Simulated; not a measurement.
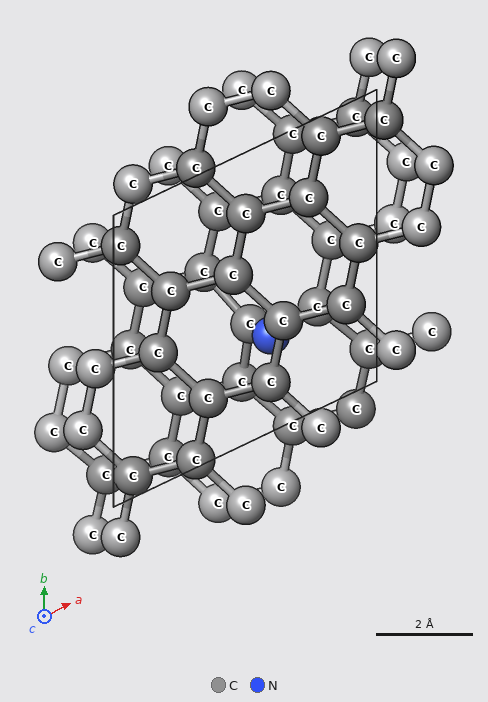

The structure (ball-and-stick view of the cell of the calculation, along the c axis; neighbours outside the cell are drawn fainter). An atom can appear more than once, as a periodic image. Near neighbours in the periodic cell (some may lie outside the picture): C has 3 C at 1.40 to 1.46 Å; C has 3 C at 1.46 to 1.53 Å and 1 N at 1.46 Å; N has 2 C at 1.46 Å.

## Single-point calculation, with input and output: C28N

The run: single-point calculation of C28N (defect cell, 29 atoms in the cell). Method and program: DFT, PBE, plane waves, PAW, no spin polarisation.

The structure derives from a Materials Project entry.

## Input file
```yaml
crystal:
  lattice:
    - [-4.9330325265, -4.2721314856, 0.0]
    - [1.2332581316, -6.4081972285, 0.0]
    - [-1.2332581316, -3.5601095714, 8.5756686354]
  atoms:
    - { symbol: C, position: [0.7884111615, 0.9322846937, 0.7743992029] }
    - { symbol: C, position: [0.9315257972, 0.5036633682, 0.774094101] }
    - { symbol: C, position: [0.5029292372, 0.7893825166, 0.7741013727] }
    - { symbol: C, position: [0.6456149128, 0.3605798115, 0.7744457236] }
    - { symbol: C, position: [0.2172360964, 0.6464909344, 0.7740547563] }
    - { symbol: C, position: [0.3598185848, 0.217611448, 0.775015156] }
    - { symbol: C, position: [0.0744447611, 0.0751289069, 0.7740014125] }
    - { symbol: C, position: [0.4553121963, 0.5988971488, 0.7740755786] }
    - { symbol: C, position: [0.5977938662, 0.1700341719, 0.7750183482] }
    - { symbol: C, position: [0.1695938998, 0.455787843, 0.7744423426] }
    - { symbol: C, position: [0.3123995535, 0.0274961798, 0.7743621032] }
    - { symbol: C, position: [0.8838202054, 0.3131906531, 0.774063695] }
    - { symbol: C, position: [0.0267541363, 0.8846707324, 0.7739568085] }
    - { symbol: C, position: [0.7409998451, 0.7418133544, 0.7741206373] }
    - { symbol: C, position: [0.9715449698, 0.1230886505, 0.2294656464] }
    - { symbol: C, position: [0.1125093177, 0.7047879776, 0.2214055973] }
    - { symbol: C, position: [0.6804544042, 0.9854592398, 0.2285224114] }
    - { symbol: C, position: [0.8273784721, 0.5591005845, 0.2315607469] }
    - { symbol: C, position: [0.3973155935, 0.842287177, 0.2260448847] }
    - { symbol: C, position: [0.51903159, 0.4043147153, 0.2629708368] }
    - { symbol: C, position: [0.2552014154, 0.2711444803, 0.2239343024] }
    - { symbol: C, position: [0.6360358657, 0.7948801896, 0.2285413656] }
    - { symbol: C, position: [0.7743732913, 0.3530829105, 0.2631739739] }
    - { symbol: C, position: [0.3443685715, 0.6567140678, 0.2292566396] }
    - { symbol: C, position: [0.4872048456, 0.2192285799, 0.2314466173] }
    - { symbol: C, position: [0.0644150871, 0.5123029646, 0.2238886498] }
    - { symbol: C, position: [0.2086942346, 0.0803094172, 0.2215152141] }
    - { symbol: C, position: [0.9208081387, 0.9397502946, 0.2260451333] }
    - { symbol: "N", position: [0.5980145306, 0.3308800849, 0.408005273] }
basis:
  ecutwfc: 420
  xc_grid: 2
kpoints:
  mp_grid: { grid: [2, 2, 2], shift: [0.0, 0.0, 0.0] }
hamiltonian:
  xc: pbe
scf:
  occupations: { method: tetrahedron_uncorrected }
output:
  forces: true
  eigenvalues: true
```

Launched with:
```bash
dft run input.yaml --threads 4 --pin off --max-ram 10240MiB --backend cpu --events-out ev --progress --plain --runs-dir out
```

## The program's output
```
band count auto-derived: 92 (N_el = 117.0; filled up to band 59; 88 by the electrons, moments and atoms)
Engine: dft, x86_64-unknown-linux-gnu
Pseudopotentials: kind: paw
Pseudopotential: C, paw, valence charge 4, recommended cutoff 420 eV (normal), C.paw
Pseudopotential: N, paw, valence charge 5, recommended cutoff 420 eV (normal), N.paw
Functional definition: PBE
  parameter kappa = 0.804
  parameter beta = 0.06672455060314922
  exchange = pbe_x(kappa = kappa, mu = beta*pi^2/3)
  correlation = pbe_c(beta = beta)
Crystal: 29 atoms, lattice volume = 316.275 Å³
Basis set: ecut = 420 eV, 6125 PW (Γ), exchange–correlation on 90×90×128 points (8 copies of the dense FFT grid, shifted against one another)
Bands: 92, of which v1, the nominal top of the filled ones, is band 59 counted from 1 (58 counted from 0)
Symmetry: 1 space group operations
Space group: P1 (ITA 1), of the structure as read, at distance tolerance 6.8e-5 Å
k-points: 8
Non-local potential: C, projectors of the file, l = 0: 2, l = 1: 2, l = 2: 1
Non-local potential: N, projectors of the file, l = 0: 2, l = 1: 2, l = 2: 1
PAW form: soft (Blöchl's): semilocal exchange-correlation on the pseudo side does not see the compensation charge
PAW one-centre angular grid: C, 110 points (default); XC on 64 Gauss nodes
PAW one-centre angular grid: N, 110 points (default); XC on 64 Gauss nodes
Initial density: superposition of atomic densities (neutral atoms: chi_scale 0, normalization atom), corrected by the library's trained network
Initial wavefunctions: pseudopotential atomic-orbital guess
Functional: x = pbe(κ = 0.804, μ = 0.2195149727645171), c = pbe(β = 0.06672455060314922)
SCF iter   1: F=—  HF=-7406.104800 eV  |F-HF|=—  |Δ(HF+E_count)|=         —  Δρ=1.67e-2  dr2=2.06e0  ethr=1.77e-3  ⟨swp⟩=6.4  Hψ=3409  notcnv=0  defer=118
preconditioner: auto → none  [metal: no gap  n_scr=72 (ndim 8)  ℏωp=22.6 eV  f_vac=0.212  sad-step TF]
SCF iter   2: F=—  HF=-7405.853932 eV  |F-HF|=—  |Δ(HF+E_count)|=   2.51e-1  Δρ=8.96e-3  dr2=3.01e-1  ethr=1.76e-3  ⟨swp⟩=2.0  Hψ=969  notcnv=0  defer=164
SCF iter   3: F=—  HF=-7405.760458 eV  |F-HF|=—  |Δ(HF+E_count)|=   9.35e-2  Δρ=4.09e-3  dr2=6.12e-2  ethr=2.58e-4  ⟨swp⟩=2.4  Hψ=1427  notcnv=0  defer=220
SCF iter   4: F=—  HF=-7405.748147 eV  |F-HF|=—  |Δ(HF+E_count)|=   1.23e-2  Δρ=2.05e-3  dr2=1.38e-2  ethr=5.23e-5  ⟨swp⟩=2.5  Hψ=1054  notcnv=0  defer=218
SCF iter   5: F=—  HF=-7405.746000 eV  |F-HF|=—  |Δ(HF+E_count)|=   2.15e-3  Δρ=8.17e-4  dr2=1.69e-3  ethr=1.18e-5  ⟨swp⟩=2.0  Hψ=904  notcnv=0  defer=218
SCF iter   6: F=—  HF=-7405.745919 eV  |F-HF|=—  |Δ(HF+E_count)|=   8.11e-5  Δρ=3.85e-4  dr2=4.82e-4  ethr=1.44e-6  ⟨swp⟩=2.0  Hψ=1036  notcnv=0  defer=218
SCF iter   7: F=—  HF=-7405.745919 eV  |F-HF|=—  |Δ(HF+E_count)|=   1.18e-7  Δρ=1.02e-4  dr2=3.19e-5  ethr=4.12e-7  ⟨swp⟩=2.0  Hψ=829  notcnv=0  defer=218
SCF iter   8: F=—  HF=-7405.745677 eV  |F-HF|=—  |Δ(HF+E_count)|=   2.42e-4  Δρ=4.74e-5  dr2=3.75e-6  ethr=2.73e-8  ⟨swp⟩=2.2  Hψ=1067  notcnv=0  defer=218
SCF iter   9: F=—  HF=-7405.745679 eV  |F-HF|=—  |Δ(HF+E_count)|=   2.74e-6  Δρ=1.57e-5  dr2=1.06e-6  ethr=3.20e-9  ⟨swp⟩=2.4  Hψ=1044  notcnv=0  defer=218
SCF iter  10: F=—  HF=-7405.745679 eV  |F-HF|=—  |Δ(HF+E_count)|=   4.60e-8  Δρ=5.94e-6  dr2=1.36e-7  ethr=9.07e-10  ⟨swp⟩=2.2  Hψ=906  notcnv=0  defer=218
SCF iter  11: F=-7405.745679 eV  HF=-7405.745679 eV  |F-HF|=7.13e-9  |Δ(HF+E_count)|=   2.22e-8  Δρ=2.98e-6  dr2=2.62e-8  ethr=8.55e-11  ⟨swp⟩=16.9  Hψ=4836  notcnv=0
SCF 1 converged in 11 iterations: F = -7405.745679 eV  dr2 = 2.62e-8
  greatest PAW one-centre occupation: 0.830 electrons in one spin orbital (limit 2), on the N atom at site 28 (counted from 0), in its partial waves of l = 0
```

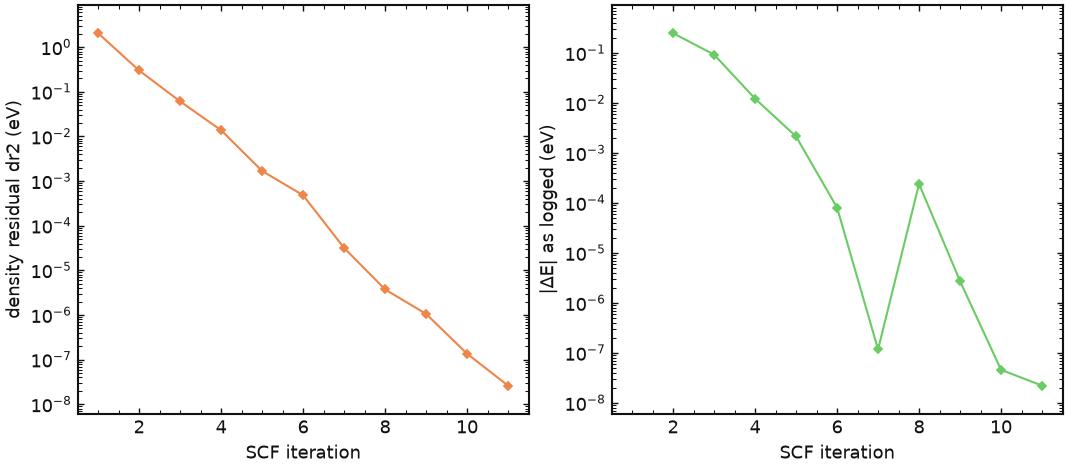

Convergence of the self-consistent field: density residual dr2 and size of the energy change against the SCF iteration. The residual falls at every step.

```
SCF converged after 11 iterations
Free energy (F): -7405.745679 eV
Harris-Foulkes:  -7405.745679 eV  (|F-HF|=7.13e-9)
Internal energy: -7405.734290 eV  (E = F + TS)
E sigma→0 (E₀):  -7405.745679 eV
Entropy (-TS):   -0.011389 eV (-0.393 meV/atom)
Fermi energy:    4.037663 eV
--- Per-component energies (eV) ---
  E_band       = -512.677754
  E_kinetic    = 2675.329632
  E_local      = -6673.007318  (includes V_loc(G=0)·N_el)
  E_nonlocal   = 811.112020
  E_hartree    = 2310.655366
  E_xc         = -1402.891228
  E_vxc        = -1738.618640  (∫ρ·V_xc dr)
  E_paw        = -2908.172873  (= ΣΔE_a)
  E_vpaw       = -208.802918  (= ΣTr[D̂ρ^β])
  E_aug_tail   = 0.000310  (compensation charges beyond the density's cutoff)
  E_ewald      = -2218.760199
  E_smearing   = -0.011389  (= −TS)
  E_closure    = -0.000000  (closes the sum)
  Σ components = -7405.745679   (vs F -7405.745679, Δ=0.00e0)
--- Forces (eV/Å), atoms counted from 1 ---
  atom   1  C      0.00882337    -0.02386194     0.00363307
  atom   2  C      0.01506320    -0.00255846     0.00354691
  atom   3  C      0.01139596    -0.00443578    -0.00384835
  atom   4  C      0.00476250    -0.01734209     0.00177839
  atom   5  C      0.00267068    -0.01516777    -0.00340487
  atom   6  C      0.02387507    -0.01611311     0.00545452
  atom   7  C     -0.00148511    -0.00378158    -0.00309836
  atom   8  C     -0.00449515     0.00908695    -0.00260694
  atom   9  C     -0.01899613     0.00843694     0.00756468
  atom  10  C     -0.02044621     0.01169769     0.00148906
  atom  11  C     -0.00269701     0.02216502     0.00268211
  atom  12  C      0.00104614     0.00678307     0.00232103
  atom  13  C     -0.00978978     0.00272273     0.00212821
  atom  14  C     -0.00910259     0.02252923    -0.00220520
  atom  15  C      0.04730877     0.11408720     0.01457673
  atom  16  C      0.09415065     0.09812209     0.01650726
  atom  17  C      0.03364786     0.06418763     0.05214815
  atom  18  C     -0.08924028     0.02636859    -0.03243431
  atom  19  C      0.13644228     0.13813853     0.02731661
  atom  20  C      0.17308880     0.09566166     0.00233429
  atom  21  C     -0.13141622     0.12684878    -0.05721705
  atom  22  C     -0.03861753    -0.06278232     0.04804325
  atom  23  C     -0.17368261    -0.09926176     0.00030942
  atom  24  C     -0.04276720    -0.12149851     0.00925996
  atom  25  C      0.10121837    -0.02846020    -0.02589421
  atom  26  C      0.13441631    -0.12022280    -0.05565629
  atom  27  C     -0.08996042    -0.09562073     0.01781774
  atom  28  C     -0.14480519    -0.14167307     0.03002704
  atom  29  N     -0.01041920     0.00594520    -0.06268229
  max |Σ_I F_I| component: 1.09e-4 eV/Å
--- Band table (eV; the first three rows and the last of 8) ---
  k-point 0: bands = ["-16.2258", "-14.5368", "-14.1224", "-11.8946", "-11.8746", "-11.7825", "-11.7424", "-11.6706", "-11.2501", "-11.2467", "-11.2434", "-11.2379", "-11.2353", "-11.2282", "-8.6511", "-5.9650", "-5.7551", "-5.7337", "-5.5989", "-5.5918", "-5.1080", "-5.1070", "-5.1057", "-5.1056", "-5.1040", "-5.1030", "-4.7700", "-3.1810", "-3.1656", "-2.9859", "-2.9396", "-2.8774", "-2.8496", "-2.5588", "-2.3327", "-2.3326", "-2.3309", "-2.3269", "-2.3263", "-2.3249", "-2.1917", "-1.0555", "0.4029", "0.5494", "0.6234", "0.7031", "0.8164", "1.1349", "1.1423", "1.1802", "1.1878", "1.2155", "1.2742", "1.5973", "1.9317", "1.9339", "1.9494", "2.9456", "3.9476", "6.6677", "8.3211", "8.4055", "8.4742", "8.4990", "8.7363", "8.9647", "8.9690", "8.9747", "8.9773", "8.9838", "8.9888", "10.7153", "11.4162", "12.4428", "12.5661", "12.6264", "12.6694", "12.7761", "13.0210", "13.2454", "13.3006", "13.3031", "13.4168", "13.6306", "13.6659", "13.7975", "13.8826", "13.9720", "14.0509", "14.0960", "14.1754", "14.3882"]
  k-point 1: bands = ["-16.2256", "-14.5379", "-14.1215", "-11.8947", "-11.8748", "-11.7827", "-11.7425", "-11.6708", "-11.2500", "-11.2465", "-11.2433", "-11.2377", "-11.2351", "-11.2280", "-8.6512", "-5.9651", "-5.7551", "-5.7337", "-5.5989", "-5.5918", "-5.1082", "-5.1073", "-5.1060", "-5.1058", "-5.1043", "-5.1036", "-4.7641", "-3.1658", "-3.1142", "-2.9863", "-2.9397", "-2.8776", "-2.8441", "-2.7289", "-2.3329", "-2.3327", "-2.3311", "-2.3271", "-2.3264", "-2.3249", "-2.1091", "-1.0601", "0.3894", "0.5439", "0.5979", "0.6746", "0.8252", "1.1562", "1.1590", "1.1925", "1.2266", "1.2449", "1.2968", "1.6041", "1.8958", "1.9322", "1.9346", "2.9349", "3.9418", "6.6549", "8.4200", "8.4874", "8.5130", "8.7320", "8.9501", "8.9546", "8.9590", "8.9746", "8.9777", "8.9800", "9.4575", "9.5225", "10.7175", "12.2860", "12.3185", "12.3435", "12.4164", "12.4954", "12.9594", "13.0929", "13.3008", "13.3033", "13.3757", "13.6399", "13.9025", "13.9599", "14.0606", "14.1541", "14.3455", "14.3658", "14.4650", "14.5055"]
  k-point 2: bands = ["-16.0827", "-14.2400", "-13.7025", "-13.6919", "-13.3391", "-12.6658", "-12.0475", "-12.0457", "-11.2438", "-9.7752", "-9.5870", "-9.2996", "-8.9928", "-8.9881", "-8.8122", "-8.2687", "-8.2586", "-7.8069", "-7.2252", "-7.2222", "-6.8602", "-5.1499", "-4.7729", "-4.6578", "-4.3128", "-4.3114", "-4.1861", "-4.0960", "-4.0904", "-2.5013", "-2.1245", "-1.8987", "-1.7070", "-1.6716", "-1.6655", "-1.4509", "-1.4188", "-1.3398", "-1.2334", "-1.1049", "-1.0989", "-0.8047", "-0.7477", "-0.7400", "-0.5821", "-0.2022", "0.1317", "0.2371", "0.3652", "0.3707", "0.6255", "1.2706", "2.1828", "2.5883", "2.8199", "3.3280", "3.3735", "3.4871", "3.6121", "5.5856", "6.4359", "6.4412", "6.6205", "6.7866", "7.5801", "8.4701", "9.3080", "9.7024", "10.1051", "10.1475", "10.4466", "11.6501", "11.8416", "11.9792", "12.2971", "12.3468", "12.3763", "12.4818", "12.6335", "12.7454", "13.0649", "13.1965", "13.2752", "13.2924", "13.3433", "13.5263", "13.6878", "13.6935", "13.8175", "13.8362", "14.0526", "14.6757"]
  k-point 7: bands = ["-16.0804", "-14.2489", "-13.7024", "-13.6921", "-13.3956", "-12.5490", "-12.0479", "-12.0451", "-11.2535", "-9.8745", "-9.5557", "-9.3001", "-9.0290", "-8.9919", "-8.9863", "-8.2617", "-7.8794", "-7.8543", "-7.2268", "-7.2228", "-6.9848", "-4.9782", "-4.8717", "-4.6689", "-4.3126", "-4.3106", "-4.1521", "-4.0961", "-4.0885", "-2.6112", "-2.0797", "-1.9501", "-1.7830", "-1.6730", "-1.5799", "-1.4515", "-1.4379", "-1.3408", "-1.3044", "-1.1049", "-1.1000", "-0.7646", "-0.7488", "-0.7410", "-0.2864", "-0.2170", "0.1651", "0.2170", "0.3682", "0.3701", "0.6253", "0.7037", "2.5753", "2.6133", "2.7780", "3.2092", "3.3748", "3.4289", "4.0582", "5.6626", "6.0340", "6.4342", "6.4430", "6.6719", "7.5546", "8.9578", "9.2923", "9.7552", "10.1170", "10.1356", "10.5720", "11.6102", "11.7210", "11.8901", "12.1972", "12.2749", "12.3462", "12.4996", "12.6885", "12.7389", "12.8762", "13.2586", "13.2951", "13.3314", "13.4181", "13.5875", "13.6894", "13.7041", "13.8262", "13.8343", "14.3390", "14.4799"]
```

## Results in brief

| quantity | value |
| --- | --- |
| outcome | converged |
| electrons treated | 117 |
| free energy | −7405.7457 eV |
| Fermi energy | 4.038 eV |
| gap on the k-point mesh | none (metallic) |
| largest force (length of the vector) | 0.205 eV/Å |
| hardware | 4 threads of Intel Xeon @ 2.50GHz (Skylake/Cascade Lake), 189 GiB of memory available, shared host |
| wall time | 8.6 s (CPU time 30 s) |
| peak memory | 0.98 GiB |

Settings chosen away from the usual ones: scf.occupations.width removed; scf.occupations.method set to tetrahedron_uncorrected (from gaussian); kpoints.mp_grid.grid set to [2, 2, 2] (from [4, 4, 4]). These settings are looser than, or depart from, a standard set-up, so the numbers are not reference values for this system. The cell holds an odd number of electrons but the run has no spin polarisation, so a band is left half filled.
